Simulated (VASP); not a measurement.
**Lattice of TePt across functionals and dispersion corrections**

How close do the usual functionals, with and without dispersion, come to the cell of TePt? The levels: PBEsol, LDA, PBE, r2SCAN and PBEsol + D3(BJ). LASPH is on for some levels and off for others; the table marks which. The start is a cell from a database of measured crystal structures.

Method: PBEsol; plane waves and PAW (Te, Pt), in the first sound run; inputs show where later runs differ, in VASP 6.6.1.

Experimental background.

For PtTe, ZrCl-type rhombohedral (flux-grown crystal, 200 K), “Electronic and topological properties of the van der Waals layered superconductor PtTe” (2022, arxiv:2203.06655) gives, by single crystal x-ray diffraction: lattice constant a (a, hexagonal setting) 3.9612 ± 0.0004 Å; lattice constant c (c, hexagonal setting) 19.815 ± 0.002 Å.

Most raw output is cut from this account.

The database entry behind the starting cell differs from later determinations by our own check (c about 0.8 % long), so it need not match the best structure at ambient conditions.

**1. The structure**

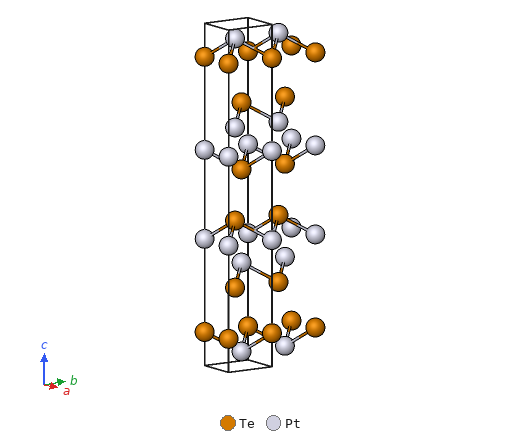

Start, viewed slightly off an axis; tellurium orange, platinum light grey. 1×2×1 cells are drawn. This picture shows the conventional cell, with its axes. Bonds to atoms that aren't drawn are left out. Some periodic images of atoms are drawn too.

Coordinates:

```xyz
4
Lattice="1.9815 1.1440 6.6600 -1.9815 1.1440 6.6600 0.0000 -2.2880 6.6600" Properties=species:S:1:pos:R:3 pbc="T T T"
Te    0.0000    0.0000    1.9580
Te    0.0000    0.0000   18.0220
Pt    0.0000    0.0000    7.3926
Pt    0.0000    0.0000   12.5874
```

**2. Relaxation with PBEsol**

Properties are meant for the cell that this level of theory prefers, so cell and atoms are relaxed first (ISIF = 3) until forces and stress are small; EDIFFG sets the threshold. PBEsol restores the gradient expansion of exchange and is tuned for the cells of solids.

INCAR reads:

```
SYSTEM = TePt
PREC = Accurate
ENCUT = 520
EDIFF = 1E-06
NELM = 100
ISMEAR = -1
SIGMA = 0.05
LREAL = .FALSE.
ALGO = Normal
GGA = PS
NBANDS = 22
LORBIT = 11
LWAVE = .FALSE.
LCHARG = .FALSE.
KPAR = 2
IBRION = 2
NSW = 60
ISIF = 3
EDIFFG = -0.01
```

POSCAR reads:

```
TePt
1.0
    1.9815000000      1.1440195584      6.6600000000
   -1.9815000000      1.1440195584      6.6600000000
    0.0000000000     -2.2880391168      6.6600000000
Te Pt
2 2
Direct
    0.0980000000      0.0980000000      0.0980000000
    0.9020000000      0.9020000000      0.9020000000
    0.3700000000      0.3700000000      0.3700000000
    0.6300000000      0.6300000000      0.6300000000
```

KPOINTS reads:

```
Automatic mesh
0
Gamma
8 8 8
0 0 0
```

Potentials, in the order of the species: Te and Pt (PBE family, release 64).

Run with:

```console
$ mpirun -np 2 vasp_std
```

Wall time 9.7 min (2 MPI ranks of Intel Xeon 6975P-C (Granite Rapids), shared host); peak memory 1 GiB.

The PAW data sets were made with PBE, which is usual practice but a small mismatch for other functionals. The run keeps the 12 symmetry operations of its start, so it cannot find a distortion of lower symmetry.

The steps of the relaxation:

| step | energy less that of the first step (eV) | largest force (eV/Å) | pressure (GPa) | volume (Å³) |
| --- | --- | --- | --- | --- |
| 1 | 0.0000 | 0.0936 | -0.47 | 90.58 |
| 2 | -0.0008 | 0.1227 | 0.64 | 89.71 |
| 3 | -0.0013 | 0.0964 | 0.23 | 90.03 |
| 4 | -0.0023 | 0.0465 | -0.01 | 89.96 |
| 5 | -0.0024 | 0.0571 | -0.02 | 89.95 |
| 6 | -0.0027 | 0.0385 | -0.07 | 89.90 |
| 7 | -0.0030 | 0.0141 | -0.12 | 89.83 |
| 8 | -0.0027 | 0.0343 | -0.27 | 89.69 |
| 9 | -0.0030 | 0.0055 | -0.15 | 89.79 |
| 10 | -0.0028 | 0.0479 | 0.34 | 89.38 |
| 11 | -0.0031 | 0.0215 | 0.05 | 89.64 |
| 12 | -0.0031 | 0.0190 | 0.01 | 89.66 |
| 13 | -0.0031 | 0.0103 | -0.01 | 89.63 |
| 14 | -0.0031 | 0.0100 | -0.01 | 89.59 |

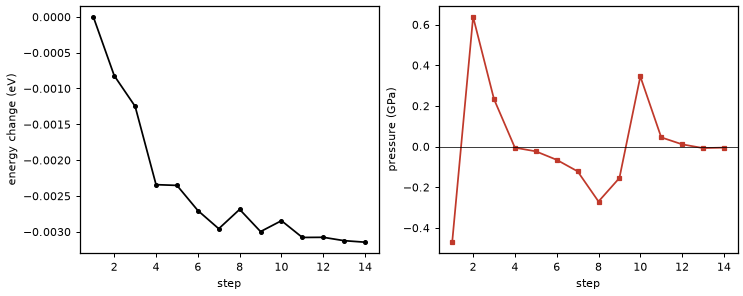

Energy and pressure along the relaxation.

| conventional cell, symmetrised | before | after | change |
| --- | --- | --- | --- |
| a (Å) | 3.963 | 3.962 | -0.0 % |
| b (Å) | 3.963 | 3.962 | -0.0 % |
| c (Å) | 19.980 | 19.768 | -1.1 % |
| volume (Å³/atom) | 22.65 | 22.40 | -1.1 % |

The atoms that moved most (Å, as changes of fractional coordinates times the final cell):

| atom | dx | dy | dz | length |
| --- | --- | --- | --- | --- |
| Te2 | 0.000 | 0.000 | -0.017 | 0.017 |
| Te1 | 0.000 | 0.000 | 0.017 | 0.017 |

Final coordinates:

```xyz
4
Lattice="1.9811 1.1438 6.5893 -1.9811 1.1438 6.5893 0.0000 -2.2876 6.5893" Properties=species:S:1:pos:R:3 pbc="T T T"
Te    0.0000    0.0000    1.9543
Te    0.0000    0.0000   17.8137
Pt    0.0000    0.0000    7.3125
Pt    0.0000    0.0000   12.4555
```

This step gave:

- electrons: 32
- bands: 22
- irreducible k-points: 65
- symmetry operations: 12
- free energy (TOTEN): -22.36 eV
- energy at zero smearing: -22.35 eV
- Fermi energy: 8.442 eV
- pressure: -0.005356 GPa
- metallic: yes
- SCF cycles over all ionic steps: 89

It ends with a largest force of 0.010 eV/Å and a pressure of -0.01 GPa. The volume lies -1.1 % from that of the database's start, which holds the thermal and zero-point expansion of its experiment. The conventional cell has a = 3.962 and c = 19.768 Å.

**3. Relaxation with LDA**

This step: LDA; plane waves and PAW (Te, Pt) (VASP 6.6.1).

LDA, the lowest rung, knows the local density alone.

Edit INCAR of step 2 so:

```diff
@@ -9,3 +9,3 @@
 ALGO = Normal
-GGA = PS
+GGA = CA
 NBANDS = 22
```

POSCAR is that of step 2.

KPOINTS is that of step 2.

Run with:

```console
$ mpirun -np 2 vasp_std
```

The job ended after 9.1 min (2 MPI ranks; peak memory 0.82 GiB; 18 min of CPU time).

The PAW data sets were made with PBE, though LDA sets exist; this is a small mismatch.

Step by step:

| step | energy less that of the first step (eV) | largest force (eV/Å) | pressure (GPa) | volume (Å³) |
| --- | --- | --- | --- | --- |
| 1 | 0.0000 | 0.1154 | -2.10 | 90.58 |
| 2 | 0.0226 | 0.5310 | 4.27 | 86.75 |
| 3 | -0.0096 | 0.1585 | -0.01 | 89.20 |
| 4 | -0.0120 | 0.0993 | -0.05 | 88.99 |
| 5 | -0.0129 | 0.1147 | -0.07 | 88.73 |
| 6 | -0.0141 | 0.0872 | -0.01 | 88.48 |
| 7 | -0.0148 | 0.0322 | 0.16 | 87.99 |
| 8 | -0.0149 | 0.0394 | 0.15 | 88.05 |
| 9 | -0.0147 | 0.0381 | -0.44 | 88.39 |
| 10 | -0.0150 | 0.0228 | -0.09 | 88.18 |
| 11 | -0.0151 | 0.0203 | 0.03 | 88.14 |
| 12 | -0.0151 | 0.0137 | 0.02 | 88.14 |
| 13 | -0.0151 | 0.0064 | -0.02 | 88.15 |

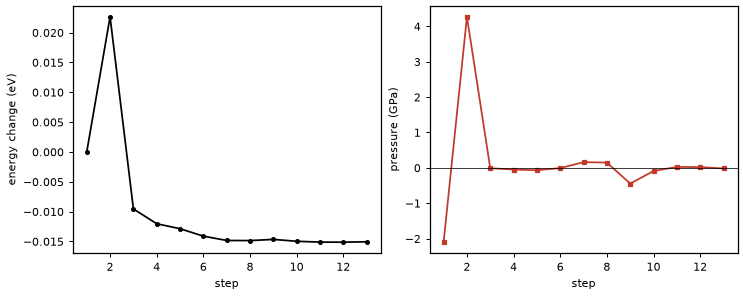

Energy and pressure along the relaxation.

| conventional cell, symmetrised | before | after | change |
| --- | --- | --- | --- |
| a (Å) | 3.963 | 3.944 | -0.5 % |
| b (Å) | 3.963 | 3.944 | -0.5 % |
| c (Å) | 19.980 | 19.629 | -1.8 % |
| volume (Å³/atom) | 22.65 | 22.04 | -2.7 % |

The atoms that moved most (Å, as changes of fractional coordinates times the final cell):

| atom | dx | dy | dz | length |
| --- | --- | --- | --- | --- |
| Te2 | 0.000 | 0.000 | -0.029 | 0.029 |
| Te1 | 0.000 | 0.000 | 0.029 | 0.029 |

Final coordinates:

```cif
data_structure
_symmetry_space_group_name_H-M 'P 1'
_symmetry_Int_Tables_number 1
_cell_length_a 6.9280
_cell_length_b 6.9280
_cell_length_c 6.9280
_cell_angle_alpha 33.077
_cell_angle_beta 33.077
_cell_angle_gamma 33.077
_cell_volume 88.15
loop_
_atom_site_label
_atom_site_type_symbol
_atom_site_fract_x
_atom_site_fract_y
_atom_site_fract_z
_atom_site_occupancy
Te1 Te 0.09946 0.09946 0.09946 1
Te2 Te 0.90054 0.90054 0.90054 1
Pt3 Pt 0.37010 0.37010 0.37010 1
Pt4 Pt 0.62990 0.62990 0.62990 1
```

Numbers from this step:

```yaml
free_energy_toten: -24.09 eV
energy_at_zero_smearing: -24.08 eV
fermi_energy: 8.553 eV
pressure: -0.01598 GPa
scf_cycles_over_all_ionic_steps: 90
```

It ends at 22.04 Å³/atom, -2.7 % from the start, with -0.02 GPa left. The conventional cell has a = 3.944 and c = 19.629 Å.

**4. Relaxation with PBE**

This step: PBE; plane waves and PAW (Te, Pt) (VASP 6.6.1).

PBE, the usual starting point, adds the gradient of the density.

Edit INCAR of step 3 so:

```diff
@@ -9,3 +9,3 @@
 ALGO = Normal
-GGA = CA
+GGA = PE
 NBANDS = 22
```

POSCAR is that of step 3.

KPOINTS is that of step 3.

Run with:

```console
$ mpirun -np 2 vasp_std
```

Wall time 9.4 min (2 MPI ranks); peak memory 0.97 GiB; 19 min of CPU time.

The bonds form layers, held to each other by dispersion, which PBE lacks, so the spacing between them is unreliable.

Relaxation path:

| step | energy less that of the first step (eV) | largest force (eV/Å) | pressure (GPa) | volume (Å³) |
| --- | --- | --- | --- | --- |
| 1 | 0.0000 | 0.3299 | 4.72 | 90.58 |
| 2 | 0.0873 | 0.7802 | -6.26 | 99.62 |
| 3 | -0.0467 | 0.1329 | 0.01 | 93.78 |
| 4 | -0.0468 | 0.1245 | 0.10 | 93.72 |
| 5 | -0.0482 | 0.0968 | 0.09 | 93.92 |
| 6 | -0.0502 | 0.1070 | 0.05 | 94.52 |
| 7 | -0.0515 | 0.0529 | -0.05 | 94.83 |
| 8 | -0.0520 | 0.0402 | -0.21 | 95.23 |
| 9 | -0.0509 | 0.0641 | 0.65 | 94.85 |
| 10 | -0.0522 | 0.0223 | 0.02 | 95.12 |
| 11 | -0.0522 | 0.0215 | 0.00 | 95.13 |
| 12 | -0.0522 | 0.0023 | 0.02 | 95.14 |

| conventional cell, symmetrised | before | after | change |
| --- | --- | --- | --- |
| a (Å) | 3.963 | 4.014 | +1.3 % |
| b (Å) | 3.963 | 4.014 | +1.3 % |
| c (Å) | 19.980 | 20.459 | +2.4 % |
| volume (Å³/atom) | 22.65 | 23.78 | +5.0 % |

The atoms that moved most (Å, as changes of fractional coordinates times the final cell):

| atom | dx | dy | dz | length |
| --- | --- | --- | --- | --- |
| Te1 | 0.000 | 0.000 | -0.030 | 0.030 |
| Te2 | 0.000 | 0.000 | 0.030 | 0.030 |
| Pt4 | 0.000 | 0.000 | 0.010 | 0.010 |
| Pt3 | 0.000 | 0.000 | -0.010 | 0.010 |

The relaxed structure:

```cif
data_structure
_symmetry_space_group_name_H-M 'P 1'
_symmetry_Int_Tables_number 1
_cell_length_a 7.2026
_cell_length_b 7.2026
_cell_length_c 7.2026
_cell_angle_alpha 32.355
_cell_angle_beta 32.355
_cell_angle_gamma 32.355
_cell_volume 95.14
loop_
_atom_site_label
_atom_site_type_symbol
_atom_site_fract_x
_atom_site_fract_y
_atom_site_fract_z
_atom_site_occupancy
Te1 Te 0.09654 0.09654 0.09654 1
Te2 Te 0.90346 0.90346 0.90346 1
Pt3 Pt 0.36950 0.36950 0.36950 1
Pt4 Pt 0.63050 0.63050 0.63050 1
```

It ends at 23.78 Å³/atom, +5.0 % from the start, with 0.02 GPa left. The conventional cell has a = 4.014 and c = 20.459 Å.

**5. Relaxation with r2SCAN**

This step: r2SCAN; plane waves and PAW (Te, Pt) (VASP 6.6.1).

r2SCAN adds the kinetic-energy density, costs more than a GGA and is run with LASPH.

Edit INCAR of step 4 so:

```diff
@@ -9,3 +9,4 @@
 ALGO = Normal
-GGA = PE
+METAGGA = R2SCAN
+LASPH = .TRUE.
 NBANDS = 22
```

POSCAR is that of step 4.

KPOINTS is that of step 4.

Run with:

```console
$ mpirun -np 2 vasp_std
```

Wall time 38 min (2 MPI ranks); peak memory 1 GiB; 76 min of CPU time.

The bonds form layers, held to each other by dispersion, which r2SCAN holds only at short range, so the spacing between them may come out too wide.

The steps of the relaxation:

| step | energy less that of the first step (eV) | largest force (eV/Å) | pressure (GPa) | volume (Å³) |
| --- | --- | --- | --- | --- |
| 1 | 0.0000 | 0.0857 | 2.59 | 90.58 |
| 2 | 0.0267 | 0.5257 | -3.88 | 95.46 |
| 3 | -0.0139 | 0.1532 | 0.02 | 92.34 |
| 4 | -0.0171 | 0.1145 | 0.03 | 92.61 |
| 5 | -0.0199 | 0.1574 | 0.08 | 93.22 |
| 6 | -0.0223 | 0.0838 | -0.10 | 93.67 |
| 7 | -0.0232 | 0.0685 | -0.30 | 94.25 |
| 8 | -0.0210 | 0.0908 | 1.02 | 93.71 |
| 9 | -0.0235 | 0.0280 | 0.05 | 94.10 |
| 10 | -0.0237 | 0.0050 | 0.01 | 94.19 |

| conventional cell, symmetrised | before | after | change |
| --- | --- | --- | --- |
| a (Å) | 3.963 | 3.975 | +0.3 % |
| b (Å) | 3.963 | 3.975 | +0.3 % |
| c (Å) | 19.980 | 20.645 | +3.3 % |
| volume (Å³/atom) | 22.65 | 23.55 | +4.0 % |

The atoms that moved most (Å, as changes of fractional coordinates times the final cell):

| atom | dx | dy | dz | length |
| --- | --- | --- | --- | --- |
| Te2 | 0.000 | 0.000 | 0.042 | 0.042 |
| Te1 | 0.000 | 0.000 | -0.042 | 0.042 |
| Pt3 | 0.000 | 0.000 | -0.010 | 0.010 |
| Pt4 | 0.000 | 0.000 | 0.010 | 0.010 |

Final coordinates:

```cif
data_structure
_symmetry_space_group_name_H-M 'P 1'
_symmetry_Int_Tables_number 1
_cell_length_a 7.2542
_cell_length_b 7.2542
_cell_length_c 7.2542
_cell_angle_alpha 31.806
_cell_angle_beta 31.806
_cell_angle_gamma 31.806
_cell_volume 94.19
loop_
_atom_site_label
_atom_site_type_symbol
_atom_site_fract_x
_atom_site_fract_y
_atom_site_fract_z
_atom_site_occupancy
Te1 Te 0.09596 0.09596 0.09596 1
Te2 Te 0.90404 0.90404 0.90404 1
Pt3 Pt 0.36951 0.36951 0.36951 1
Pt4 Pt 0.63049 0.63049 0.63049 1
```

It ends at 23.55 Å³/atom, +4.0 % from the start, with 0.01 GPa left. The conventional cell has a = 3.975 and c = 20.645 Å.

**6. Relaxation with PBEsol + D3(BJ)**

This step: PBEsol with D3(BJ); plane waves and PAW (Te, Pt) (VASP 6.6.1).

A dispersion term adds the long-range attraction that semilocal functionals lack. D3 with Becke-Johnson damping keeps a finite attraction at short range.

Edit INCAR of step 5 so:

```diff
@@ -9,4 +9,4 @@
 ALGO = Normal
-METAGGA = R2SCAN
-LASPH = .TRUE.
+GGA = PS
+IVDW = 12
 NBANDS = 22
```

POSCAR is that of step 5.

KPOINTS is that of step 5.

Run with:

```console
$ mpirun -np 2 vasp_std
```

Wall time 14 min (2 MPI ranks); peak memory 1 GiB; 29 min of CPU time.

It ends at 21.23 Å³/atom, -6.2 % from the start, with 0.00 GPa left. The conventional cell has a = 3.921 and c = 19.140 Å. Against plain PBEsol, the dispersion term moves a by -1.0 % and c by -3.2 %.

**7. The cells as a table**

This step: relaxed cells at several levels; plane waves and PAW (VASP 6.6.1).

No new run; the numbers come from the runs before.

Lengths are those of the conventional cell; cost is the wall time of each run, as given at its step, times its ranks, without the set-up around it; LASPH differs between rows, which moves results and costs too. Results by level, by row:

| level | volume (Å³/atom) | change from the start (%) | a (Å) | c (Å) | cost (core minutes) | LASPH |
| --- | --- | --- | --- | --- | --- | --- |
| PBEsol | 22.4 | -1.1 | 3.962 | 19.77 | 19.4 | off |
| LDA | 22.04 | -2.7 | 3.944 | 19.63 | 18.1 | off |
| PBE | 23.78 | 5 | 4.014 | 20.46 | 18.7 | off |
| r2SCAN | 23.55 | 4 | 3.975 | 20.64 | 75.9 | on |
| PBEsol + D3(BJ) | 21.23 | -6.2 | 3.921 | 19.14 | 28.6 | off |

**8. What came out**

```
volume, PBEsol          : 22.40 Å³/atom
volume, LDA             : 22.04 Å³/atom
volume, PBE             : 23.78 Å³/atom
volume, r2SCAN          : 23.55 Å³/atom
volume, PBEsol + D3(BJ) : 21.23 Å³/atom
```

What this shows: For TePt the levels give volumes between 21.23 Å³/atom (PBEsol + D3(BJ)) and 23.78 Å³/atom (PBE), a spread of 12.0 %, while the cost of the finished runs spans a factor of 4.2. Within 1 % of experiment on every length: PBEsol and LDA. The nearest, PBEsol, is among the cheap ones. Thermal and zero-point expansion, often some tenths of a per cent in length, bear on this order: with the measured lengths lowered by an assumed 0.4 % the nearest is still PBEsol. The costs hold the number of ionic steps as well as the price of the functional. Adding D3(BJ) to PBEsol changes the volume by -5.2 % (a by -1.0 % and c by -3.2 %). The bonds form layers, and the correction acts mostly on one axis: the spacing that dispersion holds. Within 0.02 Å all end in space group R-3m; the runs can't lower the symmetry of the start. Spin-orbit coupling is left out. LASPH is on for some levels and off for others, so differences between them are not the functional's alone. Each is a single relaxation on the plane waves of the start cell, so larger changes of volume carry a basis-set error that was not tested here.

Comparison with the measured values:

| quantity | measured | PBEsol | LDA | PBE | r2SCAN | PBEsol + D3(BJ) |
| --- | --- | --- | --- | --- | --- | --- |
| lattice constant a (Å) | 3.9612 | 3.962 (+0.0 %) | 3.944 (-0.4 %) | 4.014 (+1.3 %) | 3.975 (+0.4 %) | 3.921 (-1.0 %) |
| lattice constant c (Å) | 19.815 | 19.768 (-0.2 %) | 19.629 (-0.9 %) | 20.459 (+3.3 %) | 20.645 (+4.2 %) | 19.140 (-3.4 %) |

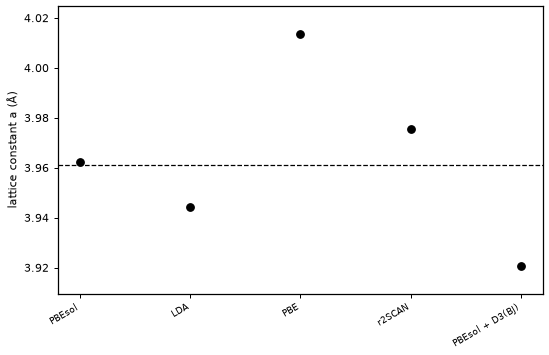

The lattice constant a by level; the dashed line is the measured value.

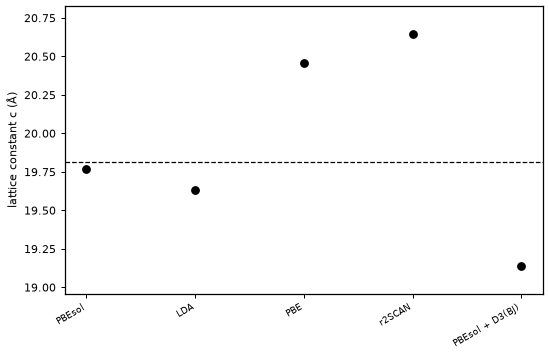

The lattice constant c by level; the dashed line is the measured value.

Measured values from arxiv:2203.06655 (2022).

How well it matches: For the lattice constant a, of the levels listed nearest comes PBEsol (+0.0 %, good agreement) and farthest PBE (+1.3 %, fair agreement). For the lattice constant c, of the levels listed nearest comes PBEsol (-0.2 %, good agreement) and farthest r2SCAN (+4.2 %, a clear miss). The grades are ours: good and fair within 0.7 and 1.5 % for the lattice constant a and 0.8 and 2 % for the lattice constant c. For lattice constants the calculation has a static lattice, without zero-point motion or thermal expansion (measured at up to 200 K).

[Lines on the potential files, build, host, timing and source positions are cut from VASP's logs without a mark.]

[Logs are printed without paths, hosts, clocks, repeated set-up lines and the standing remarks that a program may print on its own settings, such as how far it seeks lower states.]

[Hosts, paths, dates, database ids (printed as entryN), source tags and the programs' standing remarks are cut or masked in the printed files.]

[A measured line is paired with the nearest computed mode of its activity, which favours agreement.]

[In band tables of VASP the shares of atoms and orbitals are scaled to a sum of 1 inside the atoms' spheres.]
